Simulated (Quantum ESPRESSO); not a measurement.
# Bands by layer and vacuum level of the (001) face of hcp Y (6-atom slab), part 4 of 4

Aim: the bands that angle-resolved photoemission would see on the (001) face of hcp Y (6-atom slab), and the vacuum level.

Quantum ESPRESSO 7.5; DFT, PBEsol, plane waves, ultrasoft GBRV pseudopotentials, scalar-relativistic.

So far. Step 2 (The crystal that the slab is cut from): The run ends at a pressure of -2.06 GPa.

**6. Bands by layer**

The bands are solved at chosen points on the fixed potential, and their plane-wave coefficients give each state's share by layer.

File bands.in:

```
&control
  calculation = 'bands'
  prefix = 'pes'
  outdir = './tmp'
  pseudo_dir = './pp'
  verbosity = 'high'
/
&system
  ibrav = 0
  nat = 6
  ntyp = 1
  ecutwfc = 40.0
  ecutrho = 200.0
  occupations = 'smearing'
  nbnd = 45
  smearing = 'fd'
  degauss = 0.00367
/
&electrons
  conv_thr = 3.6e-08
  mixing_beta = 0.3
  electron_maxstep = 120
  mixing_mode = 'local-TF'
  diago_full_acc = .true.
/
ATOMIC_SPECIES
Y 88.9058 y_pbesol_v1.4.uspp.F.UPF
CELL_PARAMETERS angstrom
 3.647399950 0.000000000 0.000000000
 -1.823699970 3.158739540 0.000000000
 0.000000000 0.000000000 30.326500170
ATOMIC_POSITIONS crystal
Y 0.333333330 0.666666670 0.728215280
Y 0.666666670 0.333333330 0.639147880
Y 0.333333330 0.666666670 0.547240860
Y 0.666666670 0.333333330 0.452759140
Y 0.333333330 0.666666670 0.360852120
Y 0.666666670 0.333333330 0.271784720
K_POINTS crystal
48
 0.33333333 0.33333333 0.00000000 1
 0.31666667 0.31666667 0.00000000 1
 0.30000000 0.30000000 0.00000000 1
 0.28333333 0.28333333 0.00000000 1
 0.26666667 0.26666667 0.00000000 1
 0.25000000 0.25000000 0.00000000 1
 ! [... 40 more points ...]
 0.36666667 0.26666667 0.00000000 1
 0.35000000 0.30000000 0.00000000 1
```

On the command line:

```sh
$ OMP_NUM_THREADS=1 mpirun -n 4 pw.x -nk 4 -in bands.in > bands.out
```

The log of the run:

```text
[banner, memory and clock lines left out]
Program PWSCF v.7.5 starts

          URL

     Atomic positions and unit cell read from directory:
     ./tmp/pes.save/

     Message from routine setup:
     using ibrav=0 with symmetry is DISCOURAGED, use correct ibrav instead

     G-vector sticks info

     bravais-lattice index     =            0
     lattice parameter (alat)  =       6.8926  a.u.
     unit-cell volume          =    2357.8496 (a.u.)^3
     number of atoms/cell      =            6
     number of atomic types    =            1
     number of electrons       =        66.00
     number of Kohn-Sham states=           45
     kinetic-energy cutoff     =      40.0000  Ry
     charge density cutoff     =     200.0000  Ry
     Exchange-correlation= SLA  PW   PSX  PSC
                           (   1   4  10   8   0   0   0)

     celldm(1)=   6.892587  celldm(2)=   0.000000  celldm(3)=   0.000000
     celldm(4)=   0.000000  celldm(5)=   0.000000  celldm(6)=   0.000000

     crystal axes: (cart. coord. in units of alat)
               a(1) = (   1.000000   0.000000   0.000000 )
               a(2) = (  -0.500000   0.866025   0.000000 )
               a(3) = (   0.000000   0.000000   8.314553 )

     reciprocal axes: (cart. coord. in units 2 pi/alat)
               b(1) = (  1.000000  0.577351 -0.000000 )
               b(2) = (  0.000000  1.154701  0.000000 )
               b(3) = (  0.000000 -0.000000  0.120271 )

     PseudoPot. # 1 for Y  read from file:
     ./pp/y_pbesol_v1.4.uspp.F.UPF
     Pseudo is Ultrasoft + core correction, Zval = 11.0
     Generated by new atomic code, or converted to UPF format
     Using radial grid of  885 points,  6 beta functions with:
                l(1) =   0
                l(2) =   0
                l(3) =   1
                l(4) =   1
                l(5) =   2
                l(6) =   2
     Q(r) pseudized with  8 coefficients,  rinner =    1.200   1.200   1.200
                                                       1.200   1.200

     atomic species   valence    mass     pseudopotential
     Y                11.00    88.90580     Y ( 1.00)

     12 Sym. Ops., with inversion, found

                                    s                        frac. trans.

      isym =  1     identity

 cryst.   s( 1) = (     1          0          0      )
                  (     0          1          0      )
                  (     0          0          1      )

 cart.    s( 1) = (  1.0000000  0.0000000  0.0000000 )
                  (  0.0000000  1.0000000  0.0000000 )
                  (  0.0000000  0.0000000  1.0000000 )

      isym =  2     180 deg rotation - cart. axis [1,0,0]

 cryst.   s( 2) = (     1          0          0      )
                  (    -1         -1          0      )
                  (     0          0         -1      )

 cart.    s( 2) = (  1.0000000 -0.0000000  0.0000000 )
                  (  0.0000000 -1.0000000  0.0000000 )
                  (  0.0000000  0.0000000 -1.0000000 )

      isym =  3     120 deg rotation - cryst. axis [0,0,1]

 cryst.   s( 3) = (     0          1          0      )
                  (    -1         -1          0      )
                  (     0          0          1      )

 cart.    s( 3) = ( -0.5000000 -0.8660258  0.0000000 )
                  (  0.8660250 -0.5000000  0.0000000 )
                  (  0.0000000  0.0000000  1.0000000 )

      isym =  4     120 deg rotation - cryst. axis [0,0,-1]

 cryst.   s( 4) = (    -1         -1          0      )
                  (     1          0          0      )
                  (     0          0          1      )

 cart.    s( 4) = ( -0.5000000  0.8660258  0.0000000 )
                  ( -0.8660250 -0.5000000  0.0000000 )
                  (  0.0000000  0.0000000  1.0000000 )

      isym =  5     180 deg rotation - cryst. axis [0,1,0]

 cryst.   s( 5) = (    -1         -1          0      )
[...]
cart.    s( 5) = ( -0.5000000 -0.8660258  0.0000000 )
[...]
isym =  6     180 deg rotation - cryst. axis [1,1,0]

 cryst.   s( 6) = (     0          1          0      )
[...]
cart.    s( 6) = ( -0.5000000  0.8660258  0.0000000 )
[...]
isym =  7     inversion

 cryst.   s( 7) = (    -1          0          0      )
[...]
cart.    s( 7) = ( -1.0000000 -0.0000000  0.0000000 )
[...]
isym =  8     inv. 180 deg rotation - cart. axis [1,0,0]

 cryst.   s( 8) = (    -1          0          0      )
[...]
cart.    s( 8) = ( -1.0000000  0.0000000  0.0000000 )
[...]
isym =  9     inv. 120 deg rotation - cryst. axis [0,0,1]

 cryst.   s( 9) = (     0         -1          0      )
[...]
cart.    s( 9) = (  0.5000000  0.8660258  0.0000000 )
[...]
isym = 10     inv. 120 deg rotation - cryst. axis [0,0,-1]

 cryst.   s(10) = (     1          1          0      )
[...]
cart.    s(10) = (  0.5000000 -0.8660258  0.0000000 )
[...]
isym = 11     inv. 180 deg rotation - cryst. axis [0,1,0]

 cryst.   s(11) = (     1          1          0      )
                  (     0         -1          0      )
                  (     0          0          1      )

 cart.    s(11) = (  0.5000000  0.8660258  0.0000000 )
                  (  0.8660250 -0.5000000  0.0000000 )
                  (  0.0000000  0.0000000  1.0000000 )

      isym = 12     inv. 180 deg rotation - cryst. axis [1,1,0]

 cryst.   s(12) = (     0         -1          0      )
                  (    -1          0          0      )
                  (     0          0          1      )

 cart.    s(12) = (  0.5000000 -0.8660258  0.0000000 )
                  ( -0.8660250 -0.5000000  0.0000000 )
                  (  0.0000000  0.0000000  1.0000000 )

   Cartesian axes

     site n.     atom                  positions (alat units)
         1        Y      tau(   1) = (  -0.0000000   0.5773500   6.0547845  )
         2        Y      tau(   2) = (   0.5000000   0.2886750   5.3142289  )
         3        Y      tau(   3) = (  -0.0000000   0.5773500   4.5500631  )
         4        Y      tau(   4) = (   0.5000000   0.2886750   3.7644899  )
         5        Y      tau(   5) = (  -0.0000000   0.5773500   3.0003241  )
         6        Y      tau(   6) = (   0.5000000   0.2886750   2.2597685  )

   Crystallographic axes

     site n.     atom                  positions (cryst. coord.)
         1        Y      tau(   1) = (  0.3333333  0.6666667  0.7282153  )
         2        Y      tau(   2) = (  0.6666667  0.3333333  0.6391479  )
[...]
k(   14) = (   0.1166667   0.2020727   0.0000000), wk =   0.0416667
        k(   15) = (   0.1000000   0.1732052   0.0000000), wk =   0.0416667
        k(   16) = (   0.0833333   0.1443376   0.0000000), wk =   0.0416667
[...]
cryst. coord.
[...]
k(   41) = (   0.4666667   0.0666667   0.0000000), wk =   0.0416667
        k(   42) = (   0.4500000   0.1000000   0.0000000), wk =   0.0416667
        k(   43) = (   0.4333333   0.1333333   0.0000000), wk =   0.0416667
        k(   44) = (   0.4166667   0.1666667   0.0000000), wk =   0.0416667
        k(   45) = (   0.4000000   0.2000000   0.0000000), wk =   0.0416667
        k(   46) = (   0.3833333   0.2333333   0.0000000), wk =   0.0416667
        k(   47) = (   0.3666667   0.2666667   0.0000000), wk =   0.0416667
        k(   48) = (   0.3500000   0.3000000   0.0000000), wk =   0.0416667

     Dense  grid:   112697 G-vectors     FFT dimensions: (  32,  32, 270)

     Smooth grid:    80439 G-vectors     FFT dimensions: (  27,  27, 240)

     Dynamical RAM for                 wfc:       6.92 MB

     Dynamical RAM for     wfc (w. buffer):       6.92 MB

     Dynamical RAM for           str. fact:       1.72 MB

     Dynamical RAM for           local pot:       0.00 MB

     Dynamical RAM for          nlocal pot:      16.60 MB

     Dynamical RAM for                qrad:       1.14 MB

     Dynamical RAM for          rho,v,vnew:      11.49 MB

     Dynamical RAM for           G-vectors:       7.06 MB

     Dynamical RAM for          h,s,v(r/c):       0.37 MB

     Dynamical RAM for          <psi|beta>:       0.07 MB

     Dynamical RAM for                 psi:      13.83 MB

     Dynamical RAM for                hpsi:      13.83 MB

     Dynamical RAM for                spsi:      13.83 MB

     Dynamical RAM for      wfcinit/wfcrot:      13.88 MB

     Dynamical RAM for           addusdens:      83.83 MB

     The potential is recalculated from file :
     ./tmp/pes.save/charge-density

     negative rho (up, down):  2.311E-04 0.000E+00
     Starting wfcs are   78 randomized atomic wfcs

     Band Structure Calculation
     Davidson diagonalization with overlap

     Computing kpt #:     1  of    12 on this pool

     Computing kpt #:     2  of    12 on this pool

     Computing kpt #:     3  of    12 on this pool

     Computing kpt #:     4  of    12 on this pool

     Computing kpt #:     5  of    12 on this pool

     Computing kpt #:     6  of    12 on this pool

     Computing kpt #:     7  of    12 on this pool

     Computing kpt #:     8  of    12 on this pool

     Computing kpt #:     9  of    12 on this pool

     Computing kpt #:    10  of    12 on this pool

     Computing kpt #:    11  of    12 on this pool
     c_bands:  1 eigenvalues not converged

     Computing kpt #:    12  of    12 on this pool
     c_bands:  1 eigenvalues not converged

     ethr =  5.45E-11,  avg # of iterations = 66.5

     End of band structure calculation

          k = 0.3333 0.5774 0.0000 ( 10059 PWs)   bands (ev):

   -38.9667 -38.9667 -38.5435 -38.5435 -38.3048 -38.3048 -19.0797 -19.0797
   -19.0629 -19.0629 -19.0509 -19.0509 -18.7511 -18.7511 -18.7259 -18.6350
   -18.5799 -18.5799 -18.4088 -18.4036 -18.3549 -18.3549 -18.3148 -18.3148
     3.2499   3.2710   3.2710   3.3316   3.4483   3.4483   3.4700   3.5422
     3.5455   3.9019   3.9019   4.3642   4.3642   4.4930   4.4935   4.7163
     4.7163   4.9697   4.9698   6.3826   6.6190

          k = 0.3167 0.5485 0.0000 ( 10059 PWs)   bands (ev):

   -38.9668 -38.9668 -38.5448 -38.5425 -38.3050 -38.3050 -19.0909 -19.0908
   -19.0513 -19.0512 -19.0497 -19.0497 -18.7578 -18.7547 -18.7167 -18.6308
   -18.5867 -18.5741 -18.4097 -18.4039 -18.3552 -18.3484 -18.3175 -18.3121
     3.1791   3.2432   3.2469   3.3002   3.3497   3.4454   3.4951   3.5831
     3.6078   3.8828   3.9548   4.3210   4.4086   4.4627   4.4832   4.7280
     4.7644   4.9576   5.0125   6.3629   6.5979

          k = 0.3000 0.5196 0.0000 ( 10079 PWs)   bands (ev):

   -38.9673 -38.9673 -38.5465 -38.5419 -38.3054 -38.3054 -19.1039 -19.1038
   -19.0523 -19.0521 -19.0304 -19.0303 -18.7676 -18.7610 -18.7016 -18.6197
   -18.5931 -18.5696 -18.4123 -18.4027 -18.3495 -18.3381 -18.3200 -18.3092
     3.0313   3.1143   3.2112   3.2301   3.2310   3.4856   3.4871   3.6202
     3.7080   3.8675   4.0291   4.2633   4.3840   4.4721   4.4774   4.7908
     4.8424   4.9743   5.0813   6.3004   6.5353

          k = 0.2833 0.4907 0.0000 ( 10103 PWs)   bands (ev):

   -38.9682 -38.9682 -38.5486 -38.5416 -38.3062 -38.3062 -19.1128 -19.1127
[...]
4.9166   5.0269   5.1702   6.1997   6.4420

          k = 0.2667 0.4619 0.0000 ( 10101 PWs)   bands (ev):

[...]
4.9694   5.1262   5.2738   6.0744   6.3356

          k = 0.2500 0.4330 0.0000 ( 10099 PWs)   bands (ev):

[...]
5.0837   5.2481   5.3870   5.9413   6.2352

          k = 0.2333 0.4041 0.0000 ( 10103 PWs)   bands (ev):

[...]
5.2104   5.3790   5.5042   5.8172   6.1580

          k = 0.2167 0.3753 0.0000 ( 10099 PWs)   bands (ev):

[...]
5.3320   5.5141   5.6199   5.7162   6.1178

          k = 0.2000 0.3464 0.0000 ( 10099 PWs)   bands (ev):

[...]
5.4318   5.6363   5.6594   5.7306   6.1196

          k = 0.1833 0.3175 0.0000 ( 10079 PWs)   bands (ev):

[...]
5.5036   5.6145   5.7727   5.8348   6.1522

          k = 0.1667 0.2887 0.0000 ( 10079 PWs)   bands (ev):

[...]
5.5544   5.6188   5.8677   5.9259   6.1899

          k = 0.1500 0.2598 0.0000 ( 10039 PWs)   bands (ev):

[...]
5.5949   5.6540   5.9146   5.9877   6.1852

          k = 0.1333 0.2309 0.0000 ( 10029 PWs)   bands (ev):

[...]
5.6326   5.7139   5.9145   6.0026   6.1511

          k = 0.1167 0.2021 0.0000 ( 10023 PWs)   bands (ev):

[...]
5.6718   5.7902   5.8850   5.9758   6.0851

          k = 0.1000 0.1732 0.0000 ( 10011 PWs)   bands (ev):

[...]
5.7125   5.8145   5.8863   5.9092   5.9947

          k = 0.0833 0.1443 0.0000 (  9999 PWs)   bands (ev):

[...]
5.7426   5.7442   5.8173   5.9027   5.9589

[...]
k = 0.4667 0.3464 0.0000 ( 10095 PWs)   bands (ev):

[...]
5.4484   5.6560   5.6638   6.0885   6.3117

          k = 0.4500 0.3753 0.0000 ( 10101 PWs)   bands (ev):

[...]
5.3638   5.5722   5.5833   6.1343   6.3414

          k = 0.4333 0.4041 0.0000 ( 10085 PWs)   bands (ev):

[...]
5.2481   5.4607   5.4794   6.1766   6.3757

          k = 0.4167 0.4330 0.0000 ( 10089 PWs)   bands (ev):

[...]
5.1113   5.3294   5.3711   6.2149   6.4148

          k = 0.4000 0.4619 0.0000 ( 10091 PWs)   bands (ev):

[...]
4.9852   5.1922   5.2668   6.2526   6.4588

          k = 0.3833 0.4907 0.0000 ( 10087 PWs)   bands (ev):

[...]
4.9220   5.0676   5.1697   6.2920   6.5078

          k = 0.3667 0.5196 0.0000 ( 10099 PWs)   bands (ev):

[...]
-18.5913 -18.5703 -18.4101 -18.4100 -18.3459 -18.3381 -18.3192 -18.3102
     3.0269   3.0755   3.2044   3.2162   3.3473   3.4193   3.4398   3.6071
     3.6592   3.9304   4.0356   4.3169   4.4270   4.4724   4.4752   4.7616
     4.8518   4.9847   5.0832   6.3326   6.5586

          k = 0.3500 0.5485 0.0000 ( 10073 PWs)   bands (ev):

   -38.9668 -38.9668 -38.5447 -38.5426 -38.3050 -38.3050 -19.0920 -19.0920
   -19.0521 -19.0518 -19.0481 -19.0480 -18.7609 -18.7529 -18.7159 -18.6308
   -18.5866 -18.5742 -18.4093 -18.4051 -18.3545 -18.3486 -18.3173 -18.3123
     3.1709   3.2134   3.2672   3.3064   3.4065   3.4083   3.4872   3.5723
     3.5992   3.8967   3.9528   4.3324   4.3962   4.4787   4.4844   4.7154
     4.7711   4.9577   5.0136   6.3674   6.6012

     XML data file, pseudopotentials, collected wavefunctions

                                        0.00s GPU  (     847 calls)
```

Elapsed: 56 s, on 4 MPI ranks of AMD EPYC 9R45, shared host.

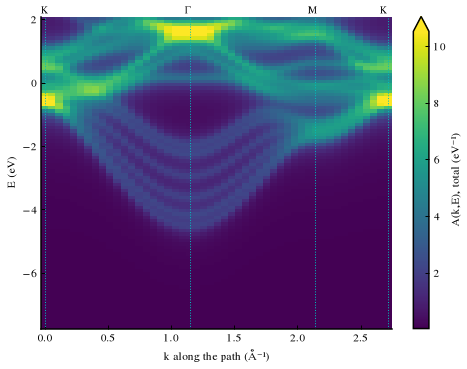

A(k,E), total over k along the path and E. Zero: Fermi level.

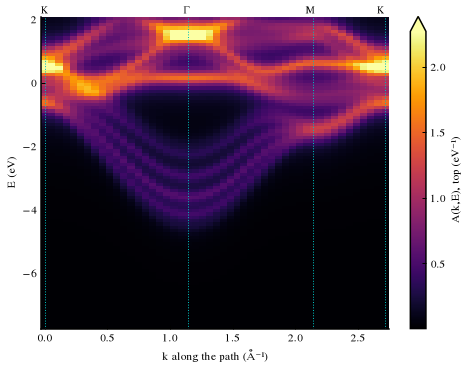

A(k,E), top over k along the path and E. Zero: Fermi level.

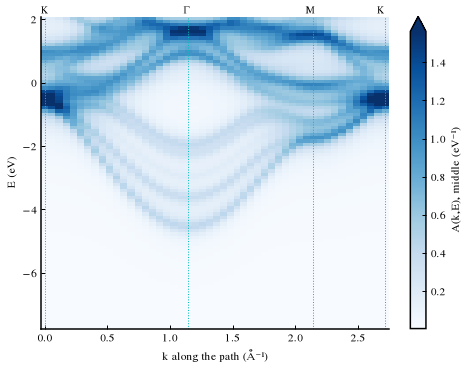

A(k,E), middle over k along the path and E. Zero: Fermi level.

Peaks of A(k,E) at the labelled points: for each region the eleven nearest the zero at most, each over 6 % of that point's highest, and the highest may be left out; weight and spread sum the levels within three half widths or 0.3 eV, so near peaks share levels. Peaks of the spectral function:

| point | weight on | E (eV) | A (1/eV) | weight near the peak | rms spread of levels (eV) |
| --- | --- | --- | --- | --- | --- |
| K | total | -0.54 | 12.08 | 11 | 0.219 |
| K | total | 0.5 | 8.214 | 10 | 0.359 |
| K | top | -0.64 | 1.576 | 1.374 | 0.251 |
| K | top | -0.04 | 1.107 | 2.481 | 0.438 |
| K | top | 0.5 | 2.749 | 2.698 | 0.288 |
| K | middle | -0.5 | 2.438 | 1.948 | 0.161 |
| K | middle | 0.96 | 0.991 | 0.862 | 0.211 |
| Γ | total | -4.52 | 2.102 | 2 | 0.19 |
| Γ | total | -4.18 | 2.234 | 3 | 0.379 |
| Γ | total | -3.62 | 2.078 | 2 | 0.272 |
| Γ | total | -2.94 | 2.03 | 1 | 0 |
| Γ | total | -2.24 | 2.302 | 2 | 0.166 |
| Γ | total | -1.98 | 2.245 | 2 | 0.166 |
| Γ | total | 0.16 | 3.746 | 2 | 0.011 |
| Γ | total | 1.58 | 12.91 | 12 | 0.237 |
| Γ | top | -4.16 | 0.458 | 0.588 | 0.34 |
| Γ | top | -3.62 | 0.554 | 0.513 | 0.27 |
| Γ | top | -2.94 | 0.456 | 0.233 | 0 |
| Γ | top | -2.26 | 0.335 | 0.213 | 0.149 |
| Γ | top | 0.14 | 1.549 | 0.921 | 0.011 |
| Γ | top | 1.52 | 2.801 | 2.321 | 0.2 |
| Γ | middle | -4.54 | 0.43 | 0.267 | 0.087 |
| Γ | middle | -3.62 | 0.372 | 0.221 | 0.136 |
| Γ | middle | -2.94 | 0.189 | 0.077 | 0 |
| Γ | middle | -1.96 | 0.404 | 0.326 | 0.16 |
| Γ | middle | 0.92 | 1.005 | 0.921 | 0.262 |
| Γ | middle | 1.62 | 1.709 | 1.319 | 0.152 |
| M | total | -1.52 | 5.906 | 6 | 0.202 |
| M | total | -0.1 | 5.732 | 5 | 0.225 |
| M | total | 0.6 | 4.204 | 2 | 0.003 |
| M | total | 1.52 | 7.534 | 7 | 0.222 |
| M | top | -1.48 | 1.246 | 1.006 | 0.147 |
| M | top | -0.4 | 0.796 | 0.681 | 0.212 |
| M | top | 0.62 | 1.504 | 0.861 | 0.003 |
| M | top | 1.5 | 1.137 | 1.004 | 0.199 |
| M | middle | -1.76 | 0.969 | 0.893 | 0.243 |
| M | middle | -1.26 | 0.705 | 0.893 | 0.243 |
| M | middle | -0.62 | 0.648 | 0.916 | 0.251 |
| M | middle | -0.08 | 1.07 | 0.916 | 0.251 |
| M | middle | 1.5 | 1.42 | 1.152 | 0.219 |

States with weight above 0.08 nearest the zero at K of the zone, within the window kept, -4.5 to 2.0 eV (levels that the program groups as degenerate share a row):

```
E (eV)  weight, total  weight, top  weight, middle
 -0.71           1.00         0.14            0.19
 -0.69           2.00         0.33            0.26
 -0.63           1.00         0.25            0.01
 -0.52           2.00         0.12            0.61
 -0.49           1.00         0.14            0.09
 -0.42           1.00         0.01            0.58
 -0.42           1.00         0.04            0.06
 -0.06           2.00         0.33            0.14
  0.40           2.00         0.62            0.12
  0.53           2.00         0.96            0.00
```

States with weight above 0.08 nearest the zero at Γ of the zone, within the window kept, -4.5 to 2.0 eV (levels that the program groups as degenerate share a row):

| E (eV) | weight, total | weight, top | weight, middle |
| --- | --- | --- | --- |
| 0.14 | 1.00 | 0.45 | 0.01 |
| 0.16 | 1.00 | 0.47 | 0.00 |
| 0.88 | 1.00 | 0.03 | 0.39 |
| 0.99 | 1.00 | 0.12 | 0.16 |
| 1.31 | 1.00 | 0.19 | 0.10 |
| 1.47 | 2.00 | 0.58 | 0.24 |
| 1.52 | 2.00 | 0.75 | 0.03 |
| 1.64 | 2.00 | 0.15 | 0.38 |
| 1.66 | 2.00 | 0.22 | 0.41 |
| 1.85 | 1.00 | 0.18 | 0.06 |

States with weight above 0.08 nearest the zero at M of the zone, within the window kept, -4.5 to 2.0 eV (levels that the program groups as degenerate share a row):

```
E (eV)  weight, total  weight, top  weight, middle
 -1.32           1.00         0.25            0.07
 -1.23           1.00         0.06            0.24
 -0.64           1.00         0.21            0.26
 -0.39           1.00         0.28            0.04
 -0.17           1.00         0.06            0.12
 -0.07           1.00         0.10            0.38
 -0.04           1.00         0.04            0.12
  0.61           1.00         0.43            0.02
  0.61           1.00         0.43            0.02
  1.37           1.00         0.19            0.21
```

**7. Results**

* work function: 3.32 eV
* states held at the top: 0.14 eV at Γ (45 % on each face); 0.16 eV at Γ (47 % on each face); 0.53 eV at K (48 % on each face); 0.61 eV at M (43 % on each face)

In words: The Fermi level of the (001) face of hcp Y (6-atom slab) lies 3.32 eV below the vacuum. 6 levels of weight over 0.3 between −3.0 and 2.0 eV at the labelled points keep to the outer layers (over 36 % in the top region, under 6 % in the middle), as surface states do (in so thin a slab a quantum-well level with a node in the middle can look the same); of these the nearest to the zero is at 0.14 eV (Γ), an empty state that only inverse or two-photon photoemission would see. Small or evenly spaced maxima in the DOS and spectra can be ripples of the k-mesh or the slab's few quantum-well levels. The slab's own atoms span 13.8 Å, so bulk bands appear as a few quantum-well levels, and states of the two faces can mix.

[Logs are printed without paths, hosts, clocks, repeated set-up lines and the standing remarks that a program may print on its own settings, such as how far it seeks lower states.]

[Hosts, paths, dates, database ids (printed as entryN), source tags and the programs' standing remarks are cut or masked in the printed files.]

[Maps of the electrostatic potential energy from the unnamed code leave out the sawtooth potential of an applied field or a dipole correction, so their vacuum need not be flat; work functions include it.]
